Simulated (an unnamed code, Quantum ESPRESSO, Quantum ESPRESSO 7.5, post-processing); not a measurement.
## Ag(111), 5 layers: capacitance across a vacuum gap

Wanted: the capacitance of Ag(111), 5 layers by the effective screening medium.

Calculated with Quantum ESPRESSO 7.5; plane-wave DFT, PBE, GBRV ultrasoft pseudopotentials (geometry by the unnamed code with PAW datasets; geometry under PBE).

**Measured values to reproduce.**

“Anisotropic work function of elemental crystals” (2019, arxiv:1902.07811) quotes from earlier work for Ag (clean (111) face): work function (clean (111) face) 4.53 eV.

This is a report of a sequence of runs, with most program output left out.

## 1. Set-up

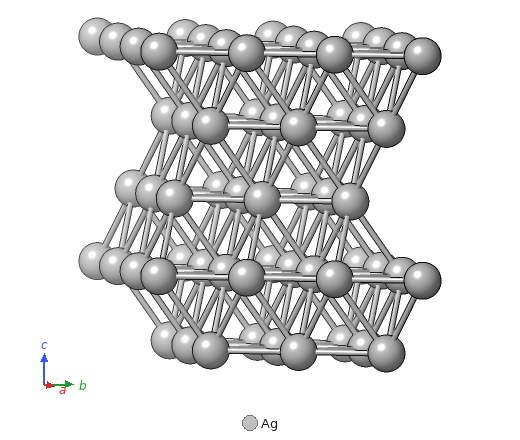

Start, viewed from the side, with the c axis up; silver light grey. 3×3×1 cells are drawn. Some periodic images of atoms are drawn too.

The cell holds 5 atoms: 5 Ag. Cell: a = 2.892 Å, b = 2.892 Å, c = 24.445 Å, α = 90.0°, β = 90.0°, γ = 60.0°. It derives from Ag. Vacuum lies along c.

Coordinates:

```cif
data_structure
_symmetry_space_group_name_H-M 'P 1'
_symmetry_Int_Tables_number 1
_cell_length_a 2.8921
_cell_length_b 2.8921
_cell_length_c 24.4455
_cell_angle_alpha 90.000
_cell_angle_beta 90.000
_cell_angle_gamma 60.000
_cell_volume 177.07
loop_
_atom_site_label
_atom_site_type_symbol
_atom_site_fract_x
_atom_site_fract_y
_atom_site_fract_z
_atom_site_occupancy
Ag1 Ag 0.66667 0.66667 0.30681 1
Ag2 Ag 0.00000 0.00000 0.40340 1
Ag3 Ag 0.33333 0.33333 0.50000 1
Ag4 Ag 0.66667 0.66667 0.59660 1
Ag5 Ag 0.00000 0.00000 0.69319 1
```

## 2. Relaxation with the unnamed code

The geometry comes first, from a plane-wave PAW code, so that the later runs on this slab share one structure.

File input.yaml:

```yaml
crystal:
  lattice:
    - [2.8920667351, 0.0, 0.0]
    - [1.4460333675, 2.504603262, 0.0]
    - [0.0, 0.0, 24.4454504039]
  atoms:
    - { symbol: Ag, position: [0.6666666667, 0.6666666667, 0.3068055559] }
    - { symbol: Ag, position: [0.0, 0.0, 0.4034027779] }
    - { symbol: Ag, position: [0.3333333333, 0.3333333333, 0.5] }
    - { symbol: Ag, position: [0.6666666667, 0.6666666667, 0.5965972221] }
    - { symbol: Ag, position: [0.0, 0.0, 0.6931944441] }
kpoints:
  mp_grid: { grid: [12, 12, 1] }
hamiltonian:
  xc: pbe
scf:
  occupations: { method: fermi_dirac, width: 0.1 }
  convergence: { dr2_threshold: 1.0e-08 }
efield:
  axis: 3
  dipole_correction: true
  ramp_position: 0.97
  ramp_width: 0.04
relax:
  f_tol: 0.01
  constraints: [{ sites: [0, 1, 2] }]
output:
  write_potential: true
  write_density: true
  volumetric_format: npy
```

Command:

```console
dft run input.yaml --threads 8 --pin off --max-ram 16384MiB --backend cpu --events-out ev --progress --plain --runs-dir out
```

Run time: 6.7 s. Hardware: 8 threads of Arm Neoverse V2, shared host; peak memory 0.73 GiB; 50 s of CPU time.

Relaxation path:

| step | energy less that of the first step (eV) | largest force component (eV/Å) |
| --- | --- | --- |
| 1 | 0.0000 | 0.1719 |
| 2 | -0.0066 | 0.0508 |
| 3 | -0.0080 | 0.0073 |

Forces are held to the 6 operations that the run works with; a distortion that breaks them can't arise in this run.

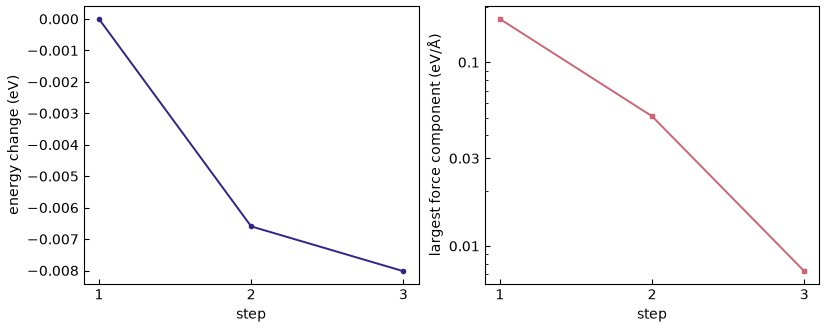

Energy and largest force along the relaxation.

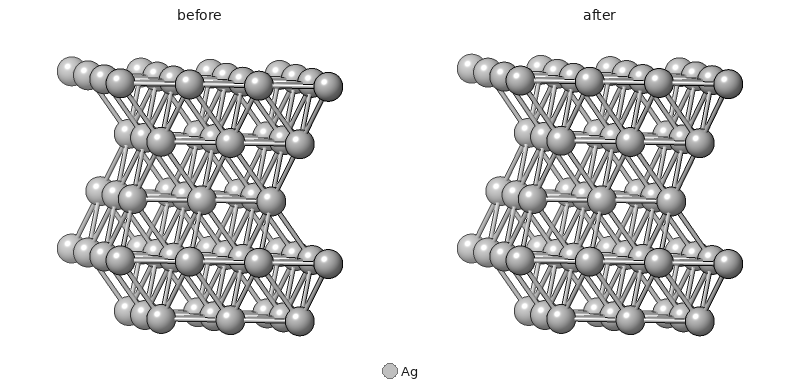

Before and after, at one scale.

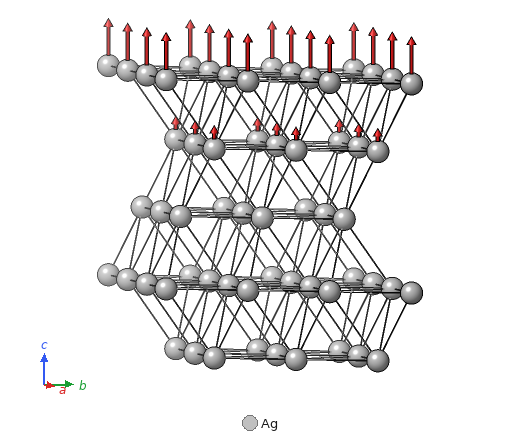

Displacements in the relaxation, exaggerated; the longest in the cell stands for 0.11 Å. 3×3×1 cells are drawn. Some periodic images of atoms are drawn too.

The atoms that moved most (Å):

| atom | dx | dy | dz | length |
| --- | --- | --- | --- | --- |
| Ag5 | 0.000 | 0.000 | 0.108 | 0.108 |
| Ag4 | 0.000 | 0.000 | 0.040 | 0.040 |

Final coordinates:

```xyz
5
Lattice="2.8921 0.0000 0.0000 1.4460 2.5046 0.0000 0.0000 0.0000 24.4455" Properties=species:S:1:pos:R:3
Ag    2.8921    1.6697    7.5000
Ag    0.0000    0.0000    9.8614
Ag    1.4460    0.8349   12.2227
Ag    2.8921    1.6697   14.6246
Ag    0.0000    0.0000   17.0536
```

The relaxation lowers the energy by 2 meV an atom. Held were the atoms numbered 1, 2 and 3; the forces quoted are those on the free ones.

Numbers from this step:

```
free energy                     : -37952.0691 eV
energy at zero smearing         : -37952.0391 eV
smearing term TS                : 0.05998 eV
Fermi energy                    : 6.043 eV
symmetry operations             : 6
work function of the upper face : 4.516 eV
work function of the lower face : 4.480 eV
dipole along the normal         : -0.001444 e·Å
```

## 3. SCF with pw.x: charge -0.0217 e

ESM with bc3 puts vacuum below and a metal electrode at the cell's upper end, z = c/2, which holds the counter charge and sets the zero of potential. tot_charge counts missing electrons, so a negative value adds electrons. The energies and forces that the log prints for charged cells are not used here.

Level of this step: plane-wave DFT, PBE, GBRV ultrasoft pseudopotentials (Quantum ESPRESSO 7.5).

File q0.in:

```
&control
  prefix = 'q0'
  outdir = './out'
  pseudo_dir = './pseudo'
  calculation = 'scf'
  tprnfor = .true.
/
&system
  ibrav = 0
  nat = 5
  ntyp = 1
  ecutwfc = 40
  ecutrho = 200
  occupations = 'smearing'
  smearing = 'mv'
  degauss = 0.02
  assume_isolated = 'esm'
  esm_bc = 'bc3'
  tot_charge = -0.0217
/
&electrons
  conv_thr = 1e-08
  mixing_beta = 0.4
  electron_maxstep = 120
  mixing_mode = 'local-TF'
/
ATOMIC_SPECIES
  Ag  107.8682  ag_pbe_v1.4.uspp.F.UPF
CELL_PARAMETERS angstrom
  2.89206673507891 0.00000000002887 0.00000000000000
  1.44603336751446 2.50460326203269 0.00000000000000
  0.00000000000000 0.00000000000000 24.44545040390000
ATOMIC_POSITIONS crystal
  Ag  0.666666666667 0.666666666667 -0.134044839211
  Ag  0.000000000000 0.000000000000 -0.037447617211
  Ag  0.333333333333 0.333333333333 0.059149604889
  Ag  0.666666666667 0.666666666667 0.157402404970
  Ag  -0.000000000000 -0.000000000000 0.256767061565
K_POINTS automatic
  12 12 1 0 0 0
```

Command:

```console
OMP_NUM_THREADS=1 mpirun -n 8 pw.x -nk 8 -in q0.in > q0.out
```

Read from the output:

* Fermi energy: -2.236 eV
* vacuum line at the lower end of the cell, over the Fermi level: 4.483 eV
* slope of the potential above: -0.5398 eV/Å
* vacuum line at the upper end of the cell, over the Fermi level: 2.236 eV

The potential energy, planar mean oscillates, so the rows of the table below give means over windows of 2.43 Å about each position, cut where the curve ends. Its maxima inside the range that stand out by 2 % of the span (Å: eV): -2.1: 0.710, 0.2: 0.805, 2.6: 1.02, 5.1: 1.10, 8.5: 4.03. Its minima: -3.3: -22.6, -0.9: -22.8, 1.5: -22.6, 3.9: -22.8, 6.2: -22.4.

Electrostatic potential energy of an electron; zero at the Fermi level. The potential energy, planar mean by z; means over each step:

| z (Å) | potential energy, planar mean (eV) |
| --- | --- |
| -11.01 | 4.48 |
| -8.58 | 4.48 |
| -6.15 | 4.37 |
| -3.72 | -7.70 |
| -1.29 | -8.68 |
| 1.14 | -8.53 |
| 3.57 | -8.55 |
| 6.00 | -8.36 |
| 8.43 | 3.51 |
| 10.86 | 2.97 |

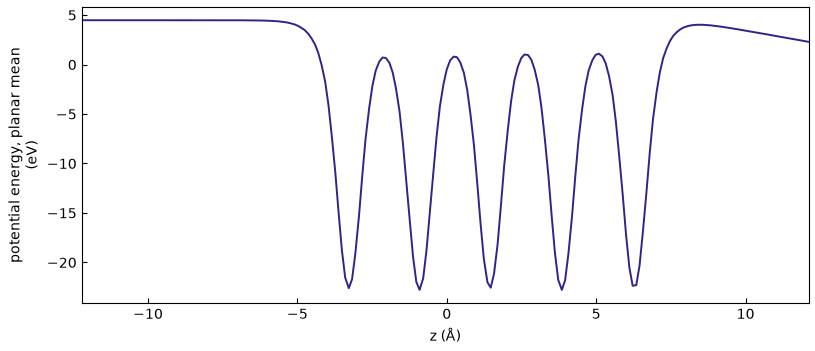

Potential energy, planar mean, plotted against z.

The run needed 43 iterations to bring the estimated error under 1e-08 Ry.

Inside the slab this potential holds the local part of the pseudopotentials, which can be repulsive at the nuclei; only its value in the vacuum has a meaning of its own.

Gauss's law asks for a slope of 180.95 q/A = -0.542 eV/Å in the gap; the run gives -0.540.

## 4. SCF with pw.x: charge -0.0109 e

The charge is stepped; where the run before has converged, its density is the start.

q1.in is the input of step 3 with these lines changed:

```diff
@@ -1,3 +1,3 @@
 &control
-  prefix = 'q0'
+  prefix = 'q1'
   outdir = './out'
@@ -18,3 +18,3 @@
   esm_bc = 'bc3'
-  tot_charge = -0.0217
+  tot_charge = -0.0109
 /
@@ -25,2 +25,3 @@
   mixing_mode = 'local-TF'
+  startingpot = 'file'
 /
```

Command:

```console
cp -r out/q0.save out/q1.save
OMP_NUM_THREADS=1 mpirun -n 8 pw.x -nk 8 -in q1.in > q1.out
```

Read from the output:

* Fermi energy: -3.361 eV
* vacuum line at the lower end of the cell, over the Fermi level: 4.485 eV
* slope of the potential above: -0.2711 eV/Å
* vacuum line at the upper end of the cell, over the Fermi level: 3.361 eV

The electrode's potential over the Fermi level goes from 2.236 to 3.361 eV, the far face's from 4.483 to 4.485 eV.

## 5. Self-consistent run

q2.in is the input of step 4 with these lines changed:

```diff
@@ -1,3 +1,3 @@
 &control
-  prefix = 'q1'
+  prefix = 'q2'
   outdir = './out'
@@ -18,3 +18,3 @@
   esm_bc = 'bc3'
-  tot_charge = -0.0109
+  tot_charge = 0.0
 /
```

Command:

```console
cp -r out/q1.save out/q2.save
OMP_NUM_THREADS=1 mpirun -n 8 pw.x -nk 8 -in q2.in > q2.out
```

Read from the output:

| Quantity | Value |
| --- | --- |
| Fermi energy | -4.523 eV |
| vacuum line at the lower end of the cell, over the Fermi level | 4.490 eV |
| slope of the potential above | 3.42e-4 eV/Å |
| vacuum line at the upper end of the cell, over the Fermi level | 4.523 eV |

The run needed 20 iterations to bring the estimated error under 1e-08 Ry.

The electrode's potential over the Fermi level goes from 3.361 to 4.523 eV, the far face's from 4.485 to 4.490 eV.

## 6. Self-consistent run: charge 0.0109 e

q3.in is the input of step 5 with these lines changed:

```diff
@@ -1,3 +1,3 @@
 &control
-  prefix = 'q2'
+  prefix = 'q3'
   outdir = './out'
@@ -18,3 +18,3 @@
   esm_bc = 'bc3'
-  tot_charge = 0.0
+  tot_charge = 0.0109
 /
```

Command:

```console
cp -r out/q2.save out/q3.save
OMP_NUM_THREADS=1 mpirun -n 8 pw.x -nk 8 -in q3.in > q3.out
```

Read from the output:

- Fermi energy: -5.705 eV
- vacuum line at the lower end of the cell, over the Fermi level: 4.491 eV
- slope of the potential above: 0.2719 eV/Å
- vacuum line at the upper end of the cell, over the Fermi level: 5.705 eV

The electrode's potential over the Fermi level goes from 4.523 to 5.705 eV, the far face's from 4.490 to 4.491 eV.

## 7. Self-consistent run: charge 0.0217 e

q4.in is the input of step 6 with these lines changed:

```diff
@@ -1,3 +1,3 @@
 &control
-  prefix = 'q3'
+  prefix = 'q4'
   outdir = './out'
@@ -18,3 +18,3 @@
   esm_bc = 'bc3'
-  tot_charge = 0.0109
+  tot_charge = 0.0217
 /
```

Command:

```console
cp -r out/q3.save out/q4.save
OMP_NUM_THREADS=1 mpirun -n 8 pw.x -nk 8 -in q4.in > q4.out
```

Numbers from this step:

| Quantity | Value |
| --- | --- |
| Fermi energy | -6.893 eV |
| vacuum line at the lower end of the cell, over the Fermi level | 4.493 eV |
| slope of the potential above | 0.5409 eV/Å |
| vacuum line at the upper end of the cell, over the Fermi level | 6.892 eV |

The electrode's potential over the Fermi level goes from 5.705 to 6.892 eV, the far face's from 4.491 to 4.493 eV.

## 8. Ground state: charge 0.0435 e

q5.in is the input of step 7 with these lines changed:

```diff
@@ -1,3 +1,3 @@
 &control
-  prefix = 'q4'
+  prefix = 'q5'
   outdir = './out'
@@ -18,3 +18,3 @@
   esm_bc = 'bc3'
-  tot_charge = 0.0217
+  tot_charge = 0.0435
 /
```

Command:

```console
cp -r out/q4.save out/q5.save
OMP_NUM_THREADS=1 mpirun -n 8 pw.x -nk 8 -in q5.in > q5.out
```

Numbers from this step:

```
Fermi energy                                                   : -9.332 eV
vacuum line at the lower end of the cell, over the Fermi level : 4.505 eV
slope of the potential above                                   : 1.084 eV/Å
vacuum line at the upper end of the cell, over the Fermi level : 9.331 eV
```

The electrode's potential over the Fermi level goes from 6.892 to 9.331 eV, the far face's from 4.493 to 4.505 eV.

Gauss's law asks for a slope of 180.95 q/A = 1.087 eV/Å in the gap; the run gives 1.084.

Each curve counts from the Fermi level of its own run.

The potential energy (potential at -0.0217 e) oscillates, so the rows of the table below give means over windows of 2.43 Å about each position, cut where the curve ends. Its maxima inside the range that stand out by 2 % of the span (Å: eV): -2.1: 0.710, 0.2: 0.805, 2.6: 1.02, 5.1: 1.10, 8.5: 4.03. Its minima: -3.3: -22.6, -0.9: -22.8, 1.5: -22.6, 3.9: -22.8, 6.2: -22.4.

The runs together. The potential energy by z; means over each step:

| z (Å) | potential at -0.0217 e (eV) | potential at -0.0109 e (eV) | potential at 0 e (eV) | potential at 0.0109 e (eV) | potential at 0.0217 e (eV) | potential at 0.0435 e (eV) |
| --- | --- | --- | --- | --- | --- | --- |
| -11.01 | 4.48 | 4.48 | 4.49 | 4.49 | 4.49 | 4.51 |
| -8.58 | 4.48 | 4.48 | 4.49 | 4.49 | 4.49 | 4.51 |
| -6.15 | 4.37 | 4.38 | 4.38 | 4.38 | 4.38 | 4.39 |
| -3.72 | -7.70 | -7.70 | -7.70 | -7.70 | -7.70 | -7.70 |
| -1.29 | -8.68 | -8.68 | -8.68 | -8.68 | -8.68 | -8.68 |
| 1.14 | -8.53 | -8.53 | -8.53 | -8.53 | -8.53 | -8.53 |
| 3.57 | -8.55 | -8.55 | -8.55 | -8.55 | -8.56 | -8.56 |
| 6.00 | -8.36 | -8.36 | -8.36 | -8.36 | -8.37 | -8.36 |
| 8.43 | 3.51 | 3.68 | 3.87 | 4.06 | 4.27 | 4.72 |
| 10.86 | 2.97 | 3.73 | 4.52 | 5.33 | 6.16 | 7.86 |

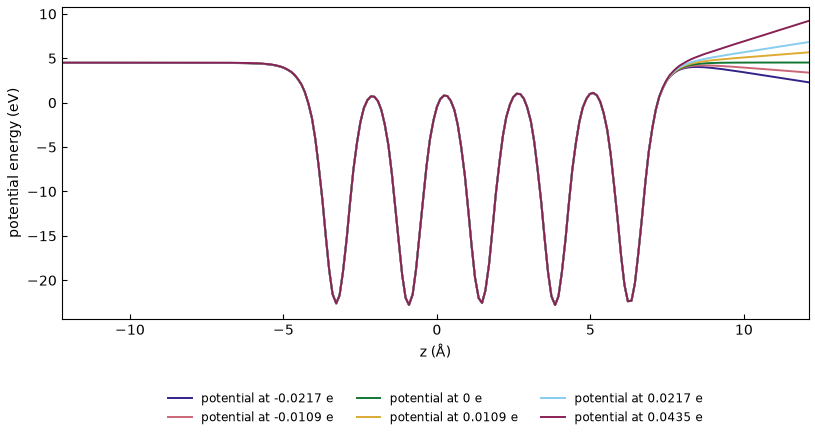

Potential energy against z.

## 9. Potential against charge, and the capacitance

Read from the output:

* mean capacitance (straight-line fit): 2.031 μF/cm²
* effective gap ε₀/C: 4.360 Å

Electrode's potential less the Fermi level against charge of the slab:

| charge of the slab (1e13 e/cm²) | electrode's potential less the Fermi level (eV) |
| --- | --- |
| -3.00 | 2.24 |
| -1.50 | 3.36 |
| 0.00 | 4.52 |
| 1.50 | 5.70 |
| 3.00 | 6.89 |
| 6.01 | 9.33 |

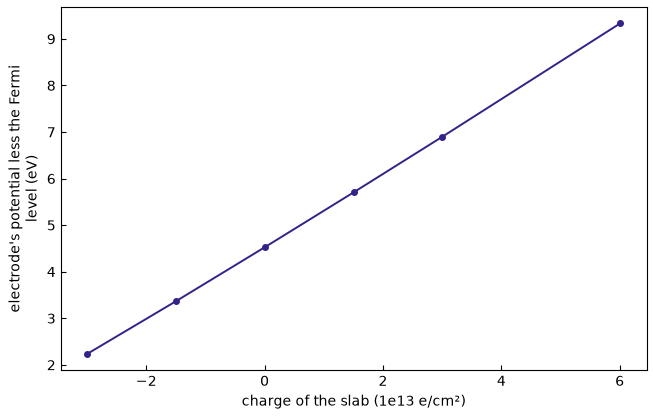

Electrode's potential less the Fermi level, plotted against charge of the slab.

Differential capacitance against charge of the slab:

| charge of the slab (1e13 e/cm²) | differential capacitance (μF/cm²) |
| --- | --- |
| -2.25 | 2.12 |
| -0.75 | 2.07 |
| 0.75 | 2.04 |
| 2.25 | 2.01 |
| 4.50 | 1.98 |

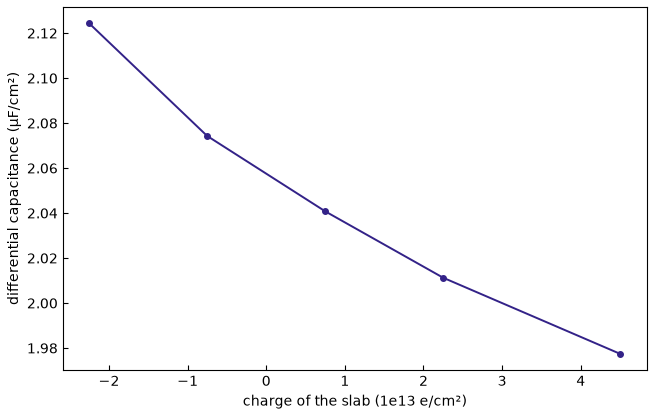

Differential capacitance against charge of the slab.

## 10. Ground state: constant Fermi level -5.0 eV

GC-SCF turns the question round: the Fermi level is set (gcscf_mu, against the electrode) and the charge is found.

mu0.in is the input of step 8 with these lines changed:

```diff
@@ -1,3 +1,3 @@
 &control
-  prefix = 'q5'
+  prefix = 'mu0'
   outdir = './out'
@@ -18,10 +18,13 @@
   esm_bc = 'bc3'
-  tot_charge = 0.0435
+  lgcscf = .true.
+  gcscf_mu = -5.0
 /
 &electrons
-  conv_thr = 1e-08
-  mixing_beta = 0.4
+  conv_thr = 1e-07
+  mixing_beta = 0.1
   electron_maxstep = 120
-  mixing_mode = 'local-TF'
-  startingpot = 'file'
+  mixing_mode = 'TF'
+  diagonalization = 'rmm-davidson'
+  diago_rmm_conv = .false.
+  diago_full_acc = .true.
 /
```

Command:

```console
OMP_NUM_THREADS=1 mpirun -n 8 pw.x -nk 8 -in mu0.in > mu0.out
```

Numbers from this step:

- Fermi energy: -5.003 eV
- vacuum line at the lower end of the cell, over the Fermi level: 4.473 eV
- slope of the potential above: 0.1112 eV/Å
- vacuum line at the upper end of the cell, over the Fermi level: 5.002 eV
- charge found by GC-SCF: 0.004450 e

The potential energy, planar mean oscillates, so the rows of the table below give means over windows of 2.38 Å about each position, cut where the curve ends. Its maxima inside the range that stand out by 2 % of the span (Å: eV): -2.1: 0.688, 0.2: 0.783, 2.6: 0.998, 5.1: 1.09. Its minima: -3.3: -22.6, -0.9: -22.8, 1.5: -22.6, 3.9: -22.8, 6.2: -22.4.

Electrostatic potential energy of an electron; zero at the Fermi level. Table of potential energy, planar mean by z; means over each step:

| z (Å) | potential energy, planar mean (eV) |
| --- | --- |
| -11.03 | 4.47 |
| -8.65 | 4.47 |
| -6.27 | 4.40 |
| -3.89 | -7.25 |
| -1.51 | -8.89 |
| 0.87 | -8.77 |
| 3.25 | -8.66 |
| 5.63 | -8.46 |
| 8.01 | 2.60 |
| 10.39 | 4.79 |

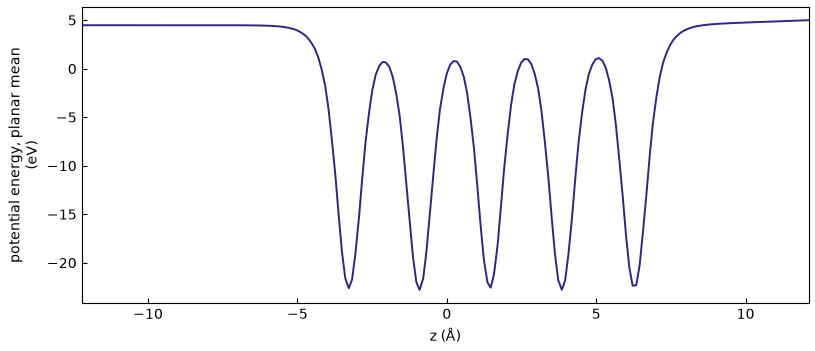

Potential energy, planar mean, plotted against z.

Gauss's law asks for a slope of 180.95 q/A = 0.111 eV/Å in the gap; the run gives 0.111.

## 11. SCF with pw.x: constant Fermi level -3.0 eV

mu1.in is the input of step 10 with these lines changed:

```diff
@@ -1,3 +1,3 @@
 &control
-  prefix = 'mu0'
+  prefix = 'mu1'
   outdir = './out'
@@ -19,3 +19,3 @@
   lgcscf = .true.
-  gcscf_mu = -5.0
+  gcscf_mu = -3.0
 /
```

Command:

```console
OMP_NUM_THREADS=1 mpirun -n 8 pw.x -nk 8 -in mu1.in > mu1.out
```

This step gave:

```
Fermi energy                                                   : -3.007 eV
vacuum line at the lower end of the cell, over the Fermi level : 4.556 eV
slope of the potential above                                   : -0.3632 eV/Å
vacuum line at the upper end of the cell, over the Fermi level : 3.008 eV
charge found by GC-SCF                                         : -0.01460 e
```

Gauss's law asks for a slope of 180.95 q/A = -0.365 eV/Å in the gap; the run gives -0.363.

(Part 1 of 2 ends here.)

[Logs are printed without paths, hosts, clocks, repeated set-up lines and the standing remarks that a program may print on its own settings, such as how far it seeks lower states.]

[Hosts, paths, dates, database ids (printed as entryN), source tags and the programs' standing remarks are cut or masked in the printed files.]

[Maps of the electrostatic potential energy from the unnamed code leave out the sawtooth potential of an applied field or a dipole correction, so their vacuum need not be flat; planar profiles and work functions include it.]
